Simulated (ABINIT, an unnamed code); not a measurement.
# GaS (P6_3/mmc): zone-centre phonons

Which modes does GaS (P6_3/mmc) have at the zone centre?

Calculated with ABINIT 10.8.3; DFT LDA, scalar-relativistic, plane waves, HGH norm-conserving pseudopotentials.

## (1) The starting structure

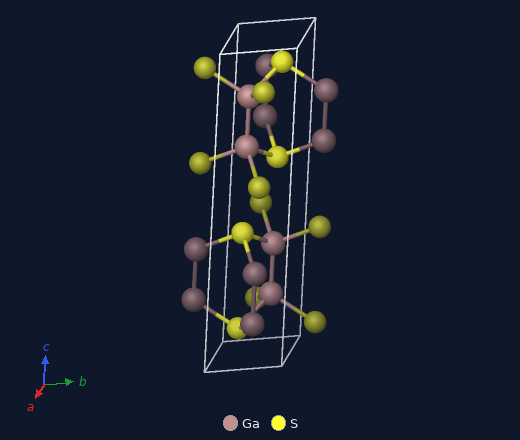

The cell as given, from a free direction (gallium pink, sulfur yellow). Some periodic images of atoms are drawn too.

As a file:

```
Ga S
1.0
     3.53883    0.00000    0.00000
    -1.76942    3.06472    0.00000
     0.00000    0.00000   15.22536
Ga S
4 4
Direct
  0.33333 0.66667 0.17091
  0.66667 0.33333 0.67091
  0.33333 0.66667 0.32909
  0.66667 0.33333 0.82909
  0.33333 0.66667 0.60024
  0.66667 0.33333 0.10024
  0.33333 0.66667 0.89976
  0.66667 0.33333 0.39976
```

## (2) Relaxation

The harmonic expansion needs vanishing forces, and a free crystal bears no stress, so cell and atoms are brought to rest. Stress is more sensitive to the basis than forces are: the last 3 Ha under the cutoff are smoothed with ecutsm, and the cutoff is raised above that of the later runs.

The starting cell comes from a relaxation made beforehand in the unnamed code (LDA, PseudoDojo NC).

Input file relax.abi:

```
# relaxation
ionmov 2
optcell 2
dilatmx 1.08
ntime 40
tolmxf 1.0d-05
tolvrs 1.0d-14
prtwf 0
prtden 0
chksymtnons 0

# basis, mesh and filling
ecut 31.0
ecutsm 3.0
ixc 7
ngkpt 6 6 2
nshiftk 1
shiftk 0.0 0.0 0.0
istwfk *1
occopt 1
nband 18
nstep 100
diemac 9.0
prtebands 0
prtgsr 0
useylm 1

# cell and atoms
acell 6.687427833 6.687427833 28.771753
rprim 
    1.0 0.0 0.0
    -0.5 0.8660254038 0.0
    0.0 0.0 1.0
ntypat 2
znucl 31 16
natom 8
typat 1 1 1 1 2 2 2 2
xred 
    1/3 2/3 0.1709070629
    2/3 1/3 0.6709070629
    1/3 2/3 0.3290929371
    2/3 1/3 0.8290929371
    1/3 2/3 0.6002382192
    2/3 1/3 0.1002382192
    1/3 2/3 0.8997617808
    2/3 1/3 0.3997617808
pp_dirpath "./pseudo"
pseudos "Ga.hgh, S.hgh"
```

Launch:

```
> OMP_NUM_THREADS=1 mpirun -n 4 abinit relax.abi > relax.log
```

Numbers of over 12 decimals in the logs are rounded to 6 here.

relax.abo, the main output file:

```text
[banners, grids, parts of the stress and lines that vanish by symmetry left out]
- input  file    -> relax.abi
- output file    -> relax.abo
- root for input  files -> relaxi
[...]
Symmetries : space group P6_3/m m c (#194); Bravais hP (primitive hexag.)
[...]
mpw =       11634          nfft =      256000          nkpt =          14
[...]
== DATASET  1 ==================================================================
[...]
cutoff_energies: {ecut:  31.0, pawecutdg:  -1.0, }
[...]
Exchange-correlation functional for the present dataset will be:
  LDA: Perdew-Wang 92 LSD fit to Ceperley-Alder data - ixc=7
[...]
ETOT  1  -49.841860056640    -4.984E+01 2.349E-02 4.632E+03
 ETOT  2  -50.067311032016    -2.255E-01 1.020E-03 2.905E+03
 ETOT  3  -50.206331334480    -1.390E-01 9.795E-04 1.876E+01
 ETOT  4  -50.207083073851    -7.517E-04 9.983E-06 6.887E-01
 ETOT  5  -50.207140247167    -5.717E-05 1.060E-06 1.384E-02
[...]
At SCF step   13       vres2   =  2.46E-15 < tolvrs=  1.00E-14 =>converged.
[...]
sigma(1 1)=  1.05096162E-04  sigma(3 2)=  0.00000000E+00
  sigma(2 2)=  1.05096162E-04  sigma(3 1)=  0.00000000E+00
  sigma(3 3)=  1.08443437E-04  sigma(2 1)=  0.00000000E+00
[...]
convergence: {deltae:  1.037E-12, res2:  2.459E-15, residm:  2.560E-17, diffor: null, }
etotal    :  -5.02071409E+01
[...]
ETOT  1  -50.207909873529    -5.021E+01 3.160E-01 5.385E+00
[...]
At SCF step   11       vres2   =  8.72E-16 < tolvrs=  1.00E-14 =>converged.
[...]
sigma(1 1)=  7.90183740E-05  sigma(3 2)=  0.00000000E+00
  sigma(2 2)=  7.90183740E-05  sigma(3 1)=  0.00000000E+00
  sigma(3 3)=  8.40796190E-05  sigma(2 1)=  0.00000000E+00
[...]
convergence: {deltae: -2.181E-12, res2:  8.721E-16, residm:  1.842E-19, diffor: null, }
etotal    :  -5.02083341E+01
[...]
ETOT  1  -50.206437597421    -5.021E+01 7.683E-01 3.806E+01
[...]
At SCF step   11       vres2   =  9.02E-15 < tolvrs=  1.00E-14 =>converged.
[...]
sigma(1 1)= -4.22587006E-06  sigma(3 2)=  0.00000000E+00
  sigma(2 2)= -4.22587009E-06  sigma(3 1)=  0.00000000E+00
  sigma(3 3)=  4.22634773E-06  sigma(2 1)=  0.00000000E+00
[...]
convergence: {deltae: -3.055E-13, res2:  9.015E-15, residm:  9.099E-19, diffor: null, }
etotal    :  -5.02098113E+01
[...]
ETOT  1  -50.209735425503    -5.021E+01 8.854E-10 3.759E+00
[...]
At SCF step   10       vres2   =  9.72E-15 < tolvrs=  1.00E-14 =>converged.
[...]
sigma(1 1)= -5.64929307E-07  sigma(3 2)=  0.00000000E+00
  sigma(2 2)= -5.64929329E-07  sigma(3 1)=  0.00000000E+00
  sigma(3 3)=  4.07092707E-06  sigma(2 1)=  0.00000000E+00
[...]
convergence: {deltae: -2.970E-12, res2:  9.719E-15, residm:  7.015E-20, diffor: null, }
etotal    :  -5.02098521E+01
[...]
ETOT  1  -50.208972238733    -5.021E+01 3.512E-04 2.934E+01
[...]
sigma(1 1)=  2.43244804E-06  sigma(3 2)=  0.00000000E+00
  sigma(2 2)=  2.43244801E-06  sigma(3 1)=  0.00000000E+00
[...]
convergence: {deltae: -2.487E-13, res2:  7.104E-16, residm:  2.250E-20, diffor: null, }
etotal    :  -5.02099044E+01
[...]
ETOT  1  -50.209904871207    -5.021E+01 9.995E-05 2.004E-02
[...]
convergence: {deltae:  9.237E-13, res2:  1.655E-16, residm:  1.772E-20, diffor: null, }
etotal    :  -5.02099059E+01
[...]
ETOT  1  -50.209905678102    -5.021E+01 1.347E-05 7.282E-02
[...]
convergence: {deltae: -5.258E-13, res2:  2.273E-15, residm:  9.191E-20, diffor: null, }
etotal    :  -5.02099111E+01
[...]
ETOT  1  -50.209910275875    -5.021E+01 1.273E-07 1.377E-01
[...]
convergence: {deltae:  1.592E-12, res2:  1.339E-17, residm:  3.261E-21, diffor: null, }
etotal    :  -5.02099167E+01
[...]
ETOT  1  -50.209892557812    -5.021E+01 6.876E-05 8.495E-01
[...]
convergence: {deltae:  1.585E-12, res2:  1.519E-16, residm:  7.370E-21, diffor: null, }
etotal    :  -5.02099232E+01
[...]
ETOT  1  -50.209888307306    -5.021E+01 4.055E-09 1.115E+00
[...]
convergence: {deltae: -1.215E-12, res2:  1.704E-15, residm:  5.365E-19, diffor: null, }
etotal    :  -5.02099273E+01
[...]
ETOT  1  -50.209882110329    -5.021E+01 2.610E-09 1.416E+00
[...]
convergence: {deltae: -9.166E-13, res2:  1.779E-15, residm:  2.935E-19, diffor: null, }
etotal    :  -5.02099307E+01
[...]
ETOT  1  -50.209839324102    -5.021E+01 3.987E-09 2.877E+00
[...]
convergence: {deltae: -2.466E-12, res2:  6.915E-15, residm:  5.450E-19, diffor: null, }
etotal    :  -5.02099349E+01
[...]
ETOT  1  -50.209770270119    -5.021E+01 8.043E-09 5.280E+00
[...]
convergence: {deltae:  1.030E-12, res2:  8.529E-17, residm:  9.399E-21, diffor: null, }
etotal    :  -5.02099402E+01
[...]
ETOT  1  -50.209862864267    -5.021E+01 5.901E-09 2.615E+00
[...]
convergence: {deltae: -3.553E-13, res2:  3.340E-15, residm:  7.757E-20, diffor: null, }
etotal    :  -5.02099435E+01
[...]
ETOT  1  -50.209942810028    -5.021E+01 2.413E-09 4.926E-02
[...]
At SCF step   10       vres2   =  1.27E-15 < tolvrs=  1.00E-14 =>converged.
[...]
sigma(2 2)=  5.30244697E-07  sigma(3 1)=  0.00000000E+00
  sigma(3 3)=  5.19102450E-07  sigma(2 1)=  0.00000000E+00
[...]
convergence: {deltae:  1.108E-12, res2:  1.274E-15, residm:  1.330E-20, diffor: null, }
etotal    :  -5.02099444E+01
[...]
ETOT  1  -50.209942662851    -5.021E+01 8.207E-09 4.860E-02
[...]
ETOT  9  -50.209944448425    -2.260E-12 5.321E-19 2.906E-14
 ETOT 10  -50.209944448422     2.331E-12 8.977E-21 9.618E-17
 At SCF step   10       vres2   =  9.62E-17 < tolvrs=  1.00E-14 =>converged.
[...]
sigma(1 1)=  6.68213357E-08  sigma(3 2)=  0.00000000E+00
  sigma(2 2)=  6.68213139E-08  sigma(3 1)=  0.00000000E+00
  sigma(3 3)=  6.53786442E-09  sigma(2 1)=  0.00000000E+00
[...]
convergence: {deltae:  2.331E-12, res2:  9.618E-17, residm:  8.977E-21, diffor: null, }
etotal    :  -5.02099444E+01
[...]
At Broyd/MD step  16, gradients are converged :
[...]
sigma(1 1)=  6.68213357E-08  sigma(3 2)=  0.00000000E+00
  sigma(2 2)=  6.68213139E-08  sigma(3 1)=  0.00000000E+00
  sigma(3 3)=  6.53786442E-09  sigma(2 1)=  0.00000000E+00
[...]
- sigma(1 1)=  1.96595157E-03  sigma(3 2)=  0.00000000E+00
- sigma(2 2)=  1.96595093E-03  sigma(3 1)=  0.00000000E+00
- sigma(3 3)=  1.92350612E-04  sigma(2 1)=  0.00000000E+00
[...]
fcart     -5.6095379462E-29  3.8275170147E-29  9.9494777617E-07
           strten      6.6821335729E-08  6.6821313854E-08  6.5378644186E-09
================================================================================

[key lines of the parts left out:]
pressure_GPa:  -1.3748E-03
Total energy (etotal) [Ha]= -5.02099444484225E+01
```

Run time: 7.7 min. Hardware: 4 MPI ranks of Arm Neoverse V2, shared host; 31 min of CPU time.

Relaxation path:

```csv
step,energy less that of the first step (eV),largest force (eV/Å),volume (Å³)
1,0.0000,0.3903,165.13
2,-0.0325,0.2787,163.55
3,-0.0727,0.1738,158.93
4,-0.0738,0.1294,158.99
5,-0.0752,0.0164,158.80
6,-0.0752,0.0150,158.76
7,-0.0754,0.0116,158.67
8,-0.0755,0.0119,158.68
9,-0.0757,0.0166,158.83
10,-0.0758,0.0215,159.03
11,-0.0759,0.0240,159.24
12,-0.0760,0.0231,159.48
13,-0.0762,0.0162,159.74
14,-0.0763,0.0060,159.85
15,-0.0763,0.0010,159.81
16,-0.0763,0.0002,159.77
```

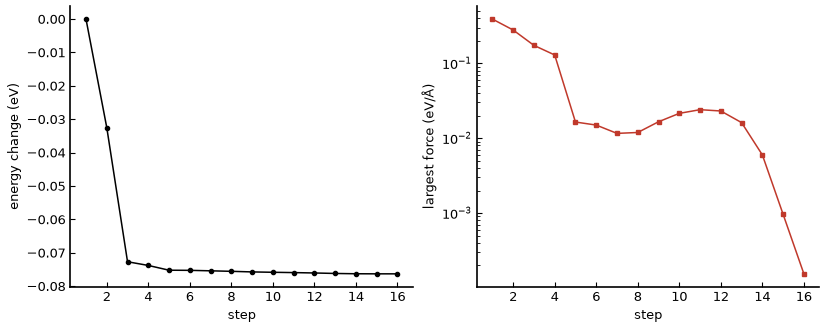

Energy and largest force along the relaxation.

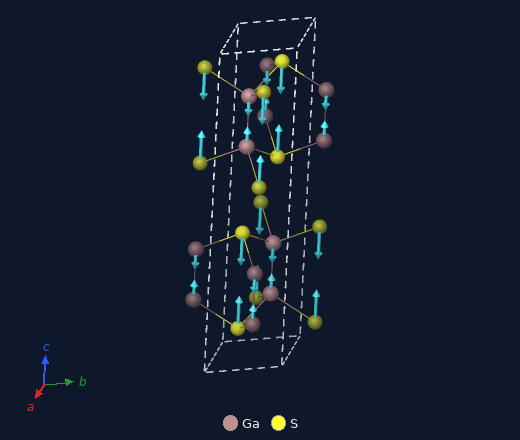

Displacements in the relaxation, exaggerated, measured against the changing cell; the longest in the cell stands for 0.03 Å. Some periodic images of atoms are drawn too.

```csv
"conventional cell, symmetrised",before,after,change
a (Å),3.539,3.493,-1.3 %
b (Å),3.539,3.493,-1.3 %
c (Å),15.225,15.123,-0.7 %
volume (Å³/atom),20.64,19.97,-3.2 %
```

The atoms that moved most (Å, as changes of fractional coordinates times the final cell):

```csv
atom,dx,dy,dz,length
S7,0.000,0.000,-0.030,0.030
S8,0.000,0.000,-0.030,0.030
S6,0.000,0.000,0.030,0.030
S5,0.000,0.000,0.030,0.030
Ga1,0.000,0.000,0.016,0.016
Ga3,0.000,0.000,-0.016,0.016
Ga4,0.000,0.000,-0.016,0.016
Ga2,0.000,0.000,0.016,0.016
```

Final coordinates:

```xyz
8
Lattice="3.4927 0.0000 0.0000 -1.7463 3.0247 0.0000 0.0000 0.0000 15.1234" Properties=species:S:1:pos:R:3 pbc="T T T"
Ga    0.0000    2.0165    2.6004
Ga    1.7463    1.0082   10.1621
Ga    0.0000    2.0165    4.9613
Ga    1.7463    1.0082   12.5230
S     0.0000    2.0165    9.1077
S     1.7463    1.0082    1.5461
S     0.0000    2.0165   13.5773
S     1.7463    1.0082    6.0156
```

Read from the output:

```
volume per atom : 19.97 Å³
pressure        : -0.001375 GPa
```

The volume changes by -3.2 % from the cell with which this run began.

## (3) Ground state

First-order wavefunctions inherit every error of the ground state, hence the very tight tolvrs. The mesh is shifted off Γ, since shifted meshes converge sums over the zone faster.

Input file gs.abi:

```
# ground state
tolvrs 1.0d-16
prtden 1
prtwf 1

# basis, mesh and filling
ecut 24.0
ixc 7
ngkpt 6 6 2
nshiftk 1
shiftk 0.0 0.0 0.5
istwfk *1
occopt 1
nband 18
nstep 100
diemac 9.0
prtebands 0
prtgsr 0
useylm 1

# cell and atoms
acell 6.600164251 6.600164251 28.57903014
rprim 
    1.0 0.0 0.0
    -0.5 0.8660254038 0.0
    0.0 0.0 1.0
ntypat 2
znucl 31 16
natom 8
typat 1 1 1 1 2 2 2 2
xred 
    1/3 2/3 0.1719467813
    2/3 1/3 0.6719467813
    1/3 2/3 0.3280532187
    2/3 1/3 0.8280532187
    1/3 2/3 0.6022301180
    2/3 1/3 0.1022301180
    1/3 2/3 0.8977698820
    2/3 1/3 0.3977698820
pp_dirpath "./pseudo"
pseudos "Ga.hgh, S.hgh"
```

Launch:

```
> OMP_NUM_THREADS=1 mpirun -n 4 abinit gs.abi > gs.log
```

gs.abo, the main output file:

```text
[banners, grids, parts of the stress and lines that vanish by symmetry left out]
- input  file    -> gs.abi
- output file    -> gs.abo
- root for input  files -> gsi
[...]
Symmetries : space group P6_3/m m c (#194); Bravais hP (primitive hexag.)
[...]
mpw =        6117          nfft =      115200          nkpt =           7
[...]
== DATASET  1 ==================================================================
[...]
cutoff_energies: {ecut:  24.0, pawecutdg:  -1.0, }
[...]
Exchange-correlation functional for the present dataset will be:
  LDA: Perdew-Wang 92 LSD fit to Ceperley-Alder data - ixc=7
[...]
ETOT  1  -49.860609075606    -4.986E+01 3.356E-02 1.851E+03
 ETOT  2  -50.088700171108    -2.281E-01 1.886E-05 1.118E+03
 ETOT  3  -50.205195220572    -1.165E-01 8.556E-04 6.496E+00
 ETOT  4  -50.205812538780    -6.173E-04 7.742E-06 3.975E-01
 ETOT  5  -50.205867857742    -5.532E-05 6.959E-07 9.129E-03
[...]
ETOT 12  -50.205868522296     2.231E-12 2.495E-19 1.050E-14
 ETOT 13  -50.205868522296     1.705E-13 8.323E-21 3.379E-17
 At SCF step   13       vres2   =  3.38E-17 < tolvrs=  1.00E-16 =>converged.
[...]
sigma(1 1)=  1.60243350E-05  sigma(3 2)=  0.00000000E+00
  sigma(2 2)=  1.60243349E-05  sigma(3 1)=  0.00000000E+00
  sigma(3 3)=  1.70370758E-05  sigma(2 1)=  0.00000000E+00
[...]
convergence: {deltae:  1.705E-13, res2:  3.379E-17, residm:  8.323E-21, diffor: null, }
etotal    :  -5.02058685E+01
[...]
sigma(1 1)=  1.60243350E-05  sigma(3 2)=  0.00000000E+00
  sigma(2 2)=  1.60243349E-05  sigma(3 1)=  0.00000000E+00
  sigma(3 3)=  1.70370758E-05  sigma(2 1)=  0.00000000E+00
[...]
- sigma(1 1)=  4.71452211E-01  sigma(3 2)=  0.00000000E+00
- sigma(2 2)=  4.71452211E-01  sigma(3 1)=  0.00000000E+00
- sigma(3 3)=  5.01248075E-01  sigma(2 1)=  0.00000000E+00
[...]
fcart     -2.0398319805E-29  3.5330926291E-29  9.3042944379E-05
           strten      1.6024334956E-05  1.6024334933E-05  1.7037075793E-05
================================================================================

[key lines of the parts left out:]
pressure_GPa:  -4.8138E-01
```

The job ended after 10 s (4 MPI ranks).

Read from the output:

```yaml
pressure: -0.4814 GPa
```

The cell stands at -0.48 GPa: the relaxation ran with a smoothed and higher cutoff and on another k mesh.

## (4) Empty bands

Empty bands on the ground state's density check that the gap assumed so far is there in this cell.

Input file gap.abi:

```
# empty bands on the ground state's density
iscf -2
getden_filepath "gso_DEN"
tolwfr 1.0d-12
nbdbuf 2
prtwf 0

# basis, mesh and filling
ecut 24.0
ixc 7
ngkpt 6 6 2
nshiftk 1
shiftk 0.0 0.0 0.0
istwfk *1
occopt 1
nband 22
nstep 100
diemac 9.0
prtebands 0
prtgsr 0
useylm 1

# cell and atoms
acell 6.600164251 6.600164251 28.57903014
rprim 
    1.0 0.0 0.0
    -0.5 0.8660254038 0.0
    0.0 0.0 1.0
ntypat 2
znucl 31 16
natom 8
typat 1 1 1 1 2 2 2 2
xred 
    1/3 2/3 0.1719467813
    2/3 1/3 0.6719467813
    1/3 2/3 0.3280532187
    2/3 1/3 0.8280532187
    1/3 2/3 0.6022301180
    2/3 1/3 0.1022301180
    1/3 2/3 0.8977698820
    2/3 1/3 0.3977698820
pp_dirpath "./pseudo"
pseudos "Ga.hgh, S.hgh"
```

Launch:

```
> OMP_NUM_THREADS=1 mpirun -n 4 abinit gap.abi > gap.log
```

gap.abo, the main output file:

```text
[banners, grids, parts of the stress and lines that vanish by symmetry left out]
- input  file    -> gap.abi
- output file    -> gap.abo
- root for input  files -> gapi
[...]
Symmetries : space group P6_3/m m c (#194); Bravais hP (primitive hexag.)
[...]
mpw =        6112          nfft =      115200          nkpt =          14
[...]
== DATASET  1 ==================================================================
[...]
cutoff_energies: {ecut:  24.0, pawecutdg:  -1.0, }
[...]
Exchange-correlation functional for the present dataset will be:
  LDA: Perdew-Wang 92 LSD fit to Ceperley-Alder data - ixc=7
[...]
-outvars: echo values of variables after computation
            acell      6.6001642510E+00  6.6001642510E+00  2.8579030140E+01 Bohr
================================================================================
```

Run time: 10 s. Hardware: 4 MPI ranks; 41 s of CPU time.

This step gave:

| Quantity | Value |
| --- | --- |
| gap on the k-mesh | 1.391 eV |

In this cell the gap on the mesh is 1.4 eV, indirect (smallest direct 2.1 eV), so fixed occupations hold.

[end of part 1 of 3]

[Host names and launcher messages were left out of these logs when they were recorded.]

[Logs are printed without paths, hosts, clocks, repeated set-up lines and the standing remarks that a program may print on its own settings, such as how far it seeks lower states.]

[Hosts, paths, dates, database ids (printed as entryN), source tags and the programs' standing remarks are cut or masked in the printed files.]
